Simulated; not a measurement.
**SiGe₂H (quartet): CAM-B3LYP, wB97M-V, B2PLYP, RPA-PBE over vertical spin and charge gaps and displaced geometries, cc-pVDZ**

Aim: run SiGe₂H (quartet) with these functionals over vertical spin and charge gaps and displaced geometries, and hold them against the top wave-function level at the same points.

Program: an electronic-structure code, Gaussian basis. Level of theory: cc-pVDZ, all electrons in the functionals, frozen cores in the correlation of double hybrids and RPA. These are calculated values, not measurements.

Plan: CAM-B3LYP, wB97M-V, B2PLYP, RPA-PBE, at charge 0, quartet; charge 0, doublet; charge 0, sextet; charge 1, triplet; charge 1, quintet; displaced geometry v1; displaced geometry v2 (not every functional at every point).

28 further runs of the same task are left out: 19 that didn't finish, 9 set aside as unsound or not needed.

### Step 1. What is computed

The geometry is a PBE0/def2-TZVP stationary point (not a proven minimum). No spin-orbit coupling is included. The filled d shell of Ge may be among the frozen orbitals whatever the setting's name suggests; the logs give the count.

4 atoms, charge 0, spin multiplicity 4.

Atoms are counted from 1 here; the program's logs count them from 0.

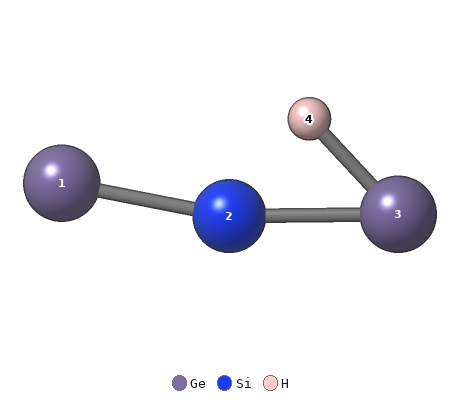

The geometry (germanium purple, silicon blue, hydrogen pink); atoms are numbered from 1 in the order of the file.

Geometry (Å):

```
Ge   -0.00002   -0.23101    2.56933
Si    0.00000   -0.47713    0.23811
Ge   -0.00002   -0.24680   -2.06822
H     0.00003    0.95494   -0.73922
```

No dispersion term is added; wB97M-V holds VV10 nonlocal correlation.

The geometry shown and the zero of energy belong to the point charge 0, quartet. The yardstick, UCCSD(T), and other wave-function levels (R restricted, U unrestricted, valence and pair active spaces) come from earlier runs.

### Step 2. CAM-B3LYP, charge 0, quartet

Contents of in.yaml:

```yaml
crystal:
  periodic: [false, false, false]
  atoms:
    - {symbol: Ge, position_ang: [-0.000016, -0.231006, 2.569331]}
    - {symbol: Si, position_ang: [0.000003, -0.477135, 0.238112]}
    - {symbol: Ge, position_ang: [-0.000017, -0.246797, -2.068221]}
    - {symbol: H, position_ang: [0.000031, 0.954938, -0.739221]}
basis:
  gaussian: {orbitals: cc-pVDZ}
magnetization: {spin_polarized: true, initial_magnetization: 3}
hamiltonian: {xc: {name: CAM-B3LYP}}
```

The run is started by

```
dft run in.yaml --threads 1 --pin off --events-out ev --progress --plain --max-ram 2393MiB
```

Output:

```text
Functional definition: CAM-B3LYP
  name "CAM-B3LYP"
  cite "Yanai, Tew & Handy, Chem. Phys. Lett. 393, 51 (2004) doi:10.1016/j.cplett.2004.06.011"
  cite "Iikura, Tsuneda, Yanai & Hirao, J. Chem. Phys. 115, 3540 (2001) doi:10.1063/1.1383587"
  cite "Becke, Phys. Rev. A 38, 3098 (1988) doi:10.1103/PhysRevA.38.3098"
  cite "Lee, Yang & Parr, Phys. Rev. B 37, 785 (1988) doi:10.1103/PhysRevB.37.785"
  cite "Vosko, Wilk & Nusair, Can. J. Phys. 58, 1200 (1980) doi:10.1139/p80-159"
  parameter alpha = 0.19
  parameter beta = 0.46
  parameter omega = 0.33/bohr
  parameter ac = 0.81
  # Exact exchange under (alpha + beta erf(omega r))/r, Becke's under what is left of 1/r.
  exchange = (1 - alpha - beta)*b88_x + beta*b88_x_sr(omega) + alpha*exact_x + beta*exact_x_lr(omega)
  correlation = (1 - ac)*vwn5_c + ac*lyp_c
886 factors; integrals over basis functions are off by at most 1.3e-3 eV
246 factors; integrals over basis functions are off by at most 1.1e-5 eV
mean field evaluation 1: about -120931.4655 eV, gradient 4.3e0 eV
mean field evaluation 2: about -120931.6634 eV, gradient 2.3e0 eV
mean field evaluation 4: about -120931.7270 eV, gradient 3.4e-1 eV
mean field evaluation 8: about -120931.7403 eV, gradient 5.1e-2 eV
mean field evaluation 16: about -120931.7405 eV, gradient 1.2e-3 eV
mean field evaluation 32: about -120931.5900 eV, gradient 1.4e0 eV
mean field -120931.74052078 eV, -4444.1594936608 hartree, gradient 3.2e-5 eV, S^2 3.759533; 4 other end points of the search recorded, 0 dependent functions left out
reference -120931.74062702 eV, -4444.1594975651 hartree; 41, 38 occupied and 36, 39 virtual orbitals, 886 factors
Total energy: -120931.74062702 eV, -4444.1594975651 hartree
```

Run time: 12 s. Hardware: 1 thread of Arm Neoverse V1, shared host; peak memory 0.29 GiB.

From the report: ⟨S²⟩ of the determinant 3.760 (pure quartet: 3.75).

### Step 3. CAM-B3LYP, charge 0, doublet

in.yaml, as its differences from that of step 2:

```diff
@@ -9,3 +9,3 @@
   gaussian: {orbitals: cc-pVDZ}
-magnetization: {spin_polarized: true, initial_magnetization: 3}
+magnetization: {spin_polarized: true, initial_magnetization: 1}
 hamiltonian: {xc: {name: CAM-B3LYP}}
```

Launched as before.

Output (excerpt; [...] marks lines left out):

```text
Functional definition: CAM-B3LYP
  name "CAM-B3LYP"
  cite "Yanai, Tew & Handy, Chem. Phys. Lett. 393, 51 (2004) doi:10.1016/j.cplett.2004.06.011"
  cite "Iikura, Tsuneda, Yanai & Hirao, J. Chem. Phys. 115, 3540 (2001) doi:10.1063/1.1383587"
  cite "Becke, Phys. Rev. A 38, 3098 (1988) doi:10.1103/PhysRevA.38.3098"
  cite "Lee, Yang & Parr, Phys. Rev. B 37, 785 (1988) doi:10.1103/PhysRevB.37.785"
  cite "Vosko, Wilk & Nusair, Can. J. Phys. 58, 1200 (1980) doi:10.1139/p80-159"
[...]
  # Exact exchange under (alpha + beta erf(omega r))/r, Becke's under what is left of 1/r.
[...]
886 factors; integrals over basis functions are off by at most 1.3e-3 eV
246 factors; integrals over basis functions are off by at most 1.1e-5 eV
[...]
mean field -120932.39247336 eV, -4444.1834524763 hartree, gradient 2.0e-5 eV, S^2 1.058081; 7 other end points of the search recorded, 0 dependent functions left out
reference -120932.39257577 eV, -4444.1834562396 hartree; 40, 39 occupied and 37, 38 virtual orbitals, 886 factors
Total energy: -120932.39257577 eV, -4444.1834562396 hartree
```

Run time: 27 s. Hardware: 1 thread of Arm Neoverse V1, shared host; peak memory 0.31 GiB.

From the report: ⟨S²⟩ of the determinant 1.058 (pure doublet: 0.75).

From charge 0, quartet: -15.0 kcal/mol.

### Step 4. wB97M-V, charge 0, quartet

in.yaml, as its differences from that of step 3:

```diff
@@ -9,3 +9,4 @@
   gaussian: {orbitals: cc-pVDZ}
-magnetization: {spin_polarized: true, initial_magnetization: 1}
-hamiltonian: {xc: {name: CAM-B3LYP}}
+magnetization: {spin_polarized: true, initial_magnetization: 3}
+hamiltonian: {xc: {name: wB97M-V}}
+output: {forces: true, orbitals: {seedname: orbitals}}
```

Launched as before.

Output (excerpt; [...] marks lines left out):

```text
Functional definition: wB97M-V
  name "wB97M-V"
  cite "Mardirossian & Head-Gordon, J. Chem. Phys. 144, 214110 (2016) doi:10.1063/1.4952647"
  cite "Becke, J. Chem. Phys. 107, 8554 (1997) doi:10.1063/1.475007"
  cite "Vydrov & Van Voorhis, J. Chem. Phys. 133, 244103 (2010) doi:10.1063/1.3521275"
  # Of w^i u^j: cxij and so on, Table III.
[...]
  gx(w, u) = 1 - cx + cx01*u + cx10*w
  gss(w, u) = css00 + css04*u^4 + css10*w + css20*w^2 + css43*w^4*u^3
  gos(w, u) = cos00 + cos10*w + (cos20 + cos21*u)*w^2 + (cos60 + cos61*u)*w^6
[...]
      + integral(e_c_pw_mod_opposite_spin*gos(b97_w_opposite, b97_u_opposite)) + vv10(b, c)
886 factors; integrals over basis functions are off by at most 1.3e-3 eV
243 factors; integrals over basis functions are off by at most 3.8e-6 eV
[...]
mean field -120918.63318074 eV, -4443.6778077989 hartree, gradient 3.6e-5 eV, S^2 3.758628; 4 other end points of the search recorded, 0 dependent functions left out
[...]
reference -120918.63321493 eV, -4443.6778090554 hartree; 41, 38 occupied and 36, 39 virtual orbitals, 886 factors
Total energy: -120918.63321493 eV, -4443.6778090554 hartree
Atom 0 at    -0.000016    -0.231006     2.569331 Å, force     0.000007    -0.000146     0.043864 eV/Å
Atom 1 at     0.000003    -0.477135     0.238112 Å, force    -0.000015    -0.077171     0.032501 eV/Å
Atom 2 at    -0.000017    -0.246797    -2.068221 Å, force     0.000008    -0.031022    -0.053164 eV/Å
Atom 3 at     0.000031     0.954938    -0.739221 Å, force    -0.000000     0.108339    -0.023202 eV/Å
Dipole moment:     0.000002    -0.055723    -0.220482 e Å
```

Run time: 45 s. Hardware: 1 thread of Arm Neoverse V1, shared host; peak memory 0.41 GiB.

From the report: ⟨S²⟩ of the determinant 3.759 (pure quartet: 3.75).

### Step 5. wB97M-V, charge 0, doublet

in.yaml, as its differences from that of step 4:

```diff
@@ -9,4 +9,4 @@
   gaussian: {orbitals: cc-pVDZ}
-magnetization: {spin_polarized: true, initial_magnetization: 3}
+magnetization: {spin_polarized: true, initial_magnetization: 1}
 hamiltonian: {xc: {name: wB97M-V}}
-output: {forces: true, orbitals: {seedname: orbitals}}
+output: {orbitals: {seedname: orbitals}}
```

Launched as before.

Output (excerpt; [...] marks lines left out):

```text
Functional definition: wB97M-V
  name "wB97M-V"
  cite "Mardirossian & Head-Gordon, J. Chem. Phys. 144, 214110 (2016) doi:10.1063/1.4952647"
  cite "Becke, J. Chem. Phys. 107, 8554 (1997) doi:10.1063/1.475007"
  cite "Vydrov & Van Voorhis, J. Chem. Phys. 133, 244103 (2010) doi:10.1063/1.3521275"
  # Of w^i u^j: cxij and so on, Table III.
[...]
  gx(w, u) = 1 - cx + cx01*u + cx10*w
  gss(w, u) = css00 + css04*u^4 + css10*w + css20*w^2 + css43*w^4*u^3
  gos(w, u) = cos00 + cos10*w + (cos20 + cos21*u)*w^2 + (cos60 + cos61*u)*w^6
[...]
      + integral(e_c_pw_mod_opposite_spin*gos(b97_w_opposite, b97_u_opposite)) + vv10(b, c)
886 factors; integrals over basis functions are off by at most 1.3e-3 eV
243 factors; integrals over basis functions are off by at most 3.8e-6 eV
[...]
mean field -120919.29513841 eV, -4443.7021342944 hartree, gradient 2.7e-5 eV, S^2 1.091102; 8 other end points of the search recorded, 0 dependent functions left out
reference -120919.29517313 eV, -4443.7021355705 hartree; 40, 39 occupied and 37, 38 virtual orbitals, 886 factors
Total energy: -120919.29517313 eV, -4443.7021355705 hartree
```

It took 77 s on 1 thread of Arm Neoverse V1, shared host; peak memory 0.43 GiB.

From the report: ⟨S²⟩ of the determinant 1.091 (pure doublet: 0.75).

From charge 0, quartet: -15.3 kcal/mol.

### Step 6. wB97M-V, charge 1, quintet

in.yaml, as its differences from that of step 5:

```diff
@@ -9,4 +9,5 @@
   gaussian: {orbitals: cc-pVDZ}
-magnetization: {spin_polarized: true, initial_magnetization: 1}
+total_charge: 1
+magnetization: {spin_polarized: true, initial_magnetization: 4}
 hamiltonian: {xc: {name: wB97M-V}}
-output: {orbitals: {seedname: orbitals}}
+output: {forces: true, orbitals: {seedname: orbitals}}
```

The command is unchanged.

Output (excerpt; [...] marks lines left out):

```text
Functional definition: wB97M-V
  name "wB97M-V"
  cite "Mardirossian & Head-Gordon, J. Chem. Phys. 144, 214110 (2016) doi:10.1063/1.4952647"
  cite "Becke, J. Chem. Phys. 107, 8554 (1997) doi:10.1063/1.475007"
  cite "Vydrov & Van Voorhis, J. Chem. Phys. 133, 244103 (2010) doi:10.1063/1.3521275"
  # Of w^i u^j: cxij and so on, Table III.
[...]
  gx(w, u) = 1 - cx + cx01*u + cx10*w
  gss(w, u) = css00 + css04*u^4 + css10*w + css20*w^2 + css43*w^4*u^3
  gos(w, u) = cos00 + cos10*w + (cos20 + cos21*u)*w^2 + (cos60 + cos61*u)*w^6
[...]
      + integral(e_c_pw_mod_opposite_spin*gos(b97_w_opposite, b97_u_opposite)) + vv10(b, c)
886 factors; integrals over basis functions are off by at most 1.3e-3 eV
243 factors; integrals over basis functions are off by at most 3.8e-6 eV
[...]
mean field -120910.42711552 eV, -4443.3762404641 hartree, gradient 4.4e-5 eV, S^2 6.015114; 2 other end points of the search recorded, 0 dependent functions left out
[...]
reference -120910.42715080 eV, -4443.3762417608 hartree; 41, 37 occupied and 36, 40 virtual orbitals, 886 factors
Total energy: -120910.42715080 eV, -4443.3762417608 hartree
Atom 0 at    -0.000016    -0.231006     2.569331 Å, force     0.000003     0.025845     0.234852 eV/Å
Atom 1 at     0.000003    -0.477135     0.238112 Å, force    -0.000001    -0.062195     0.431703 eV/Å
Atom 2 at    -0.000017    -0.246797    -2.068221 Å, force    -0.000002     0.027786    -0.736061 eV/Å
Atom 3 at     0.000031     0.954938    -0.739221 Å, force    -0.000001     0.008564     0.069506 eV/Å
Dipole moment:     0.000001     0.010258    -0.170473 e Å
```

Run time: 40 s. Hardware: 1 thread of Arm Neoverse V1, shared host; peak memory 0.41 GiB.

From the report: ⟨S²⟩ of the determinant 6.015 (pure quintet: 6.00).

From charge 0, quartet: +189.2 kcal/mol.

### Step 7. wB97M-V, displaced geometry v1

Contents of in.yaml:

```yaml
crystal:
  periodic: [false, false, false]
  atoms:
    - {symbol: Ge, position_ang: [0.002321, -0.232851, 2.591552]}
    - {symbol: Si, position_ang: [0.001507, -0.495122, 0.249179]}
    - {symbol: Ge, position_ang: [0.049451, -0.205474, -2.099767]}
    - {symbol: H, position_ang: [-0.053278, 0.933447, -0.740964]}
basis:
  gaussian: {orbitals: cc-pVDZ}
magnetization: {spin_polarized: true, initial_magnetization: 3}
hamiltonian: {xc: {name: wB97M-V}}
output: {orbitals: {seedname: orbitals}}
```

Launched as before.

Output (excerpt; [...] marks lines left out):

```text
Functional definition: wB97M-V
  name "wB97M-V"
  cite "Mardirossian & Head-Gordon, J. Chem. Phys. 144, 214110 (2016) doi:10.1063/1.4952647"
  cite "Becke, J. Chem. Phys. 107, 8554 (1997) doi:10.1063/1.475007"
  cite "Vydrov & Van Voorhis, J. Chem. Phys. 133, 244103 (2010) doi:10.1063/1.3521275"
  # Of w^i u^j: cxij and so on, Table III.
[...]
  gx(w, u) = 1 - cx + cx01*u + cx10*w
  gss(w, u) = css00 + css04*u^4 + css10*w + css20*w^2 + css43*w^4*u^3
  gos(w, u) = cos00 + cos10*w + (cos20 + cos21*u)*w^2 + (cos60 + cos61*u)*w^6
[...]
      + integral(e_c_pw_mod_opposite_spin*gos(b97_w_opposite, b97_u_opposite)) + vv10(b, c)
886 factors; integrals over basis functions are off by at most 1.3e-3 eV
243 factors; integrals over basis functions are off by at most 3.9e-6 eV
[...]
mean field -120918.61832944 eV, -4443.6772620238 hartree, gradient 3.3e-5 eV, S^2 3.759291; 6 other end points of the search recorded, 0 dependent functions left out
reference -120918.61836376 eV, -4443.6772632848 hartree; 41, 38 occupied and 36, 39 virtual orbitals, 886 factors
Total energy: -120918.61836376 eV, -4443.6772632848 hartree
```

Wall time 50 s (1 thread of Arm Neoverse V1, shared host); peak memory 0.42 GiB.

From the report: ⟨S²⟩ of the determinant 3.759 (pure quartet: 3.75).

From charge 0, quartet: +0.3 kcal/mol.

### Step 8. wB97M-V, displaced geometry v2

Contents of in.yaml:

```yaml
crystal:
  periodic: [false, false, false]
  atoms:
    - {symbol: Ge, position_ang: [0.064552, -0.207257, 2.560172]}
    - {symbol: Si, position_ang: [-0.100303, -0.445012, 0.240547]}
    - {symbol: Ge, position_ang: [-0.023703, -0.247098, -2.073966]}
    - {symbol: H, position_ang: [0.059454, 0.899367, -0.726752]}
basis:
  gaussian: {orbitals: cc-pVDZ}
magnetization: {spin_polarized: true, initial_magnetization: 3}
hamiltonian: {xc: {name: wB97M-V}}
output: {forces: true, orbitals: {seedname: orbitals}}
```

The command is unchanged.

Output (excerpt; [...] marks lines left out):

```text
Functional definition: wB97M-V
  name "wB97M-V"
  cite "Mardirossian & Head-Gordon, J. Chem. Phys. 144, 214110 (2016) doi:10.1063/1.4952647"
  cite "Becke, J. Chem. Phys. 107, 8554 (1997) doi:10.1063/1.475007"
  cite "Vydrov & Van Voorhis, J. Chem. Phys. 133, 244103 (2010) doi:10.1063/1.3521275"
  # Of w^i u^j: cxij and so on, Table III.
[...]
  gx(w, u) = 1 - cx + cx01*u + cx10*w
  gss(w, u) = css00 + css04*u^4 + css10*w + css20*w^2 + css43*w^4*u^3
  gos(w, u) = cos00 + cos10*w + (cos20 + cos21*u)*w^2 + (cos60 + cos61*u)*w^6
[...]
      + integral(e_c_pw_mod_opposite_spin*gos(b97_w_opposite, b97_u_opposite)) + vv10(b, c)
886 factors; integrals over basis functions are off by at most 1.3e-3 eV
243 factors; integrals over basis functions are off by at most 3.6e-6 eV
[...]
mean field -120918.60467985 eV, -4443.6767604104 hartree, gradient 3.0e-5 eV, S^2 3.759565; 4 other end points of the search recorded, 0 dependent functions left out
[...]
reference -120918.60471403 eV, -4443.6767616667 hartree; 41, 38 occupied and 36, 39 virtual orbitals, 886 factors
Total energy: -120918.60471403 eV, -4443.6767616667 hartree
Atom 0 at     0.064552    -0.207257     2.560172 Å, force    -0.019893     0.026181     0.118945 eV/Å
Atom 1 at    -0.100303    -0.445012     0.240547 Å, force    -0.004741    -0.452711     0.045308 eV/Å
Atom 2 at    -0.023703    -0.247098    -2.073966 Å, force    -0.053097    -0.202076    -0.098499 eV/Å
Atom 3 at     0.059454     0.899367    -0.726752 Å, force     0.077731     0.628606    -0.065754 eV/Å
Dipole moment:    -0.021837    -0.037005    -0.235717 e Å
```

Run time: 52 s. Hardware: 1 thread of Arm Neoverse V1, shared host; peak memory 0.41 GiB.

From the report: ⟨S²⟩ of the determinant 3.760 (pure quartet: 3.75).

From charge 0, quartet: +0.7 kcal/mol.

### Step 9. B2PLYP, charge 0, quartet

Contents of in.yaml:

```yaml
crystal:
  periodic: [false, false, false]
  atoms:
    - {symbol: Ge, position_ang: [-0.000016, -0.231006, 2.569331]}
    - {symbol: Si, position_ang: [0.000003, -0.477135, 0.238112]}
    - {symbol: Ge, position_ang: [-0.000017, -0.246797, -2.068221]}
    - {symbol: H, position_ang: [0.000031, 0.954938, -0.739221]}
basis:
  gaussian: {orbitals: cc-pVDZ}
magnetization: {spin_polarized: true, initial_magnetization: 3}
hamiltonian: {xc: {name: B2PLYP}}
correlation: {electrons: outside_noble_gas}
```

Same command.

Output (excerpt; [...] marks lines left out):

```text
Functional definition: B2PLYP
  name "B2PLYP"
  cite "Grimme, J. Chem. Phys. 124, 034108 (2006) doi:10.1063/1.2148954"
  cite "Becke, Phys. Rev. A 38, 3098 (1988) doi:10.1103/PhysRevA.38.3098"
  cite "Lee, Yang & Parr, Phys. Rev. B 37, 785 (1988) doi:10.1103/PhysRevB.37.785"
[...]
886 factors; integrals over basis functions are off by at most 1.3e-3 eV
[...]
mean field -120897.20563034 eV, -4442.8903598459 hartree, gradient 9.1e-6 eV, S^2 3.764457; 4 other end points of the search recorded, 0 dependent functions left out
33 core orbitals not correlated: weight in the atoms' cores, before any rotation towards them, 0.999 or more for the frozen orbitals, at most 0.001 for the correlated occupied ones
reference -120897.20577006 eV, -4442.8903649804 hartree; 8, 5 occupied and 36, 39 virtual orbitals, 886 factors
second order -7.60984926 eV of doubles, -0.00000000 eV of singles
Total energy: -120899.26042936 eV, -4442.9658723170 hartree
```

It took 11 s on 1 thread of Arm Neoverse V1, shared host; peak memory 0.28 GiB.

From the report: ⟨S²⟩ of the determinant 3.764 (pure quartet: 3.75).

### Step 10. B2PLYP, charge 0, doublet

in.yaml, as its differences from that of step 9:

```diff
@@ -9,3 +9,3 @@
   gaussian: {orbitals: cc-pVDZ}
-magnetization: {spin_polarized: true, initial_magnetization: 3}
+magnetization: {spin_polarized: true, initial_magnetization: 1}
 hamiltonian: {xc: {name: B2PLYP}}
```

Same command.

Output (excerpt; [...] marks lines left out):

```text
Functional definition: B2PLYP
  name "B2PLYP"
  cite "Grimme, J. Chem. Phys. 124, 034108 (2006) doi:10.1063/1.2148954"
  cite "Becke, Phys. Rev. A 38, 3098 (1988) doi:10.1103/PhysRevA.38.3098"
  cite "Lee, Yang & Parr, Phys. Rev. B 37, 785 (1988) doi:10.1103/PhysRevB.37.785"
[...]
886 factors; integrals over basis functions are off by at most 1.3e-3 eV
[...]
mean field -120897.76292764 eV, -4442.9108401438 hartree, gradient 1.5e-6 eV, S^2 1.151696; 5 other end points of the search recorded, 0 dependent functions left out
33 core orbitals not correlated: weight in the atoms' cores, before any rotation towards them, 1.000 or more for the frozen orbitals, at most 0.000 for the correlated occupied ones
reference -120897.76306271 eV, -4442.9108451076 hartree; 7, 6 occupied and 37, 38 virtual orbitals, 886 factors
second order -8.38430998 eV of doubles, -0.00000000 eV of singles
Total energy: -120900.02682641 eV, -4442.9940368889 hartree
```

Wall time 27 s (1 thread of Arm Neoverse V1, shared host); peak memory 0.29 GiB.

From the report: ⟨S²⟩ of the determinant 1.152 (pure doublet: 0.75).

From charge 0, quartet: -17.7 kcal/mol.

### Step 11. B2PLYP, charge 0, sextet

in.yaml, as its differences from that of step 10:

```diff
@@ -9,3 +9,3 @@
   gaussian: {orbitals: cc-pVDZ}
-magnetization: {spin_polarized: true, initial_magnetization: 1}
+magnetization: {spin_polarized: true, initial_magnetization: 5}
 hamiltonian: {xc: {name: B2PLYP}}
```

Launched as before.

Output (excerpt; [...] marks lines left out):

```text
Functional definition: B2PLYP
  name "B2PLYP"
  cite "Grimme, J. Chem. Phys. 124, 034108 (2006) doi:10.1063/1.2148954"
  cite "Becke, Phys. Rev. A 38, 3098 (1988) doi:10.1103/PhysRevA.38.3098"
  cite "Lee, Yang & Parr, Phys. Rev. B 37, 785 (1988) doi:10.1103/PhysRevB.37.785"
[...]
886 factors; integrals over basis functions are off by at most 1.3e-3 eV
[...]
mean field -120894.51797338 eV, -4442.7915902744 hartree, gradient 2.0e-8 eV, S^2 8.767116; 4 other end points of the search recorded, 0 dependent functions left out
33 core orbitals not correlated: weight in the atoms' cores, before any rotation towards them, 0.999 or more for the frozen orbitals, at most 0.001 for the correlated occupied ones
reference -120894.51811032 eV, -4442.7915953066 hartree; 9, 4 occupied and 35, 40 virtual orbitals, 886 factors
second order -6.92120006 eV of doubles, -0.00000000 eV of singles
Total energy: -120896.38683433 eV, -4442.8602696476 hartree
```

Run time: 34 s. Hardware: 1 thread of Arm Neoverse V1, shared host; peak memory 0.3 GiB.

From the report: ⟨S²⟩ of the determinant 8.767 (pure sextet: 8.75).

From charge 0, quartet: +66.3 kcal/mol.

### Step 12. B2PLYP, charge 1, quintet

in.yaml, as its differences from that of step 11:

```diff
@@ -9,3 +9,4 @@
   gaussian: {orbitals: cc-pVDZ}
-magnetization: {spin_polarized: true, initial_magnetization: 5}
+total_charge: 1
+magnetization: {spin_polarized: true, initial_magnetization: 4}
 hamiltonian: {xc: {name: B2PLYP}}
```

Same command.

Output (excerpt; [...] marks lines left out):

```text
Functional definition: B2PLYP
  name "B2PLYP"
  cite "Grimme, J. Chem. Phys. 124, 034108 (2006) doi:10.1063/1.2148954"
  cite "Becke, Phys. Rev. A 38, 3098 (1988) doi:10.1103/PhysRevA.38.3098"
  cite "Lee, Yang & Parr, Phys. Rev. B 37, 785 (1988) doi:10.1103/PhysRevB.37.785"
[...]
886 factors; integrals over basis functions are off by at most 1.3e-3 eV
[...]
mean field -120889.29992568 eV, -4442.5998305581 hartree, gradient 2.0e-6 eV, S^2 6.018056; 2 other end points of the search recorded, 0 dependent functions left out
33 core orbitals not correlated: weight in the atoms' cores, before any rotation towards them, 0.999 or more for the frozen orbitals, at most 0.000 for the correlated occupied ones
reference -120889.30006625 eV, -4442.5998357240 hartree; 8, 4 occupied and 36, 40 virtual orbitals, 886 factors
second order -7.14142053 eV of doubles, -0.00000000 eV of singles
Total energy: -120891.22824979 eV, -4442.6706951622 hartree
```

Wall time 9.5 s (1 thread of Arm Neoverse V1, shared host).

From the report: ⟨S²⟩ of the determinant 6.018 (pure quintet: 6.00).

From charge 0, quartet: +185.2 kcal/mol.

(Continued in part 2 of 2.)
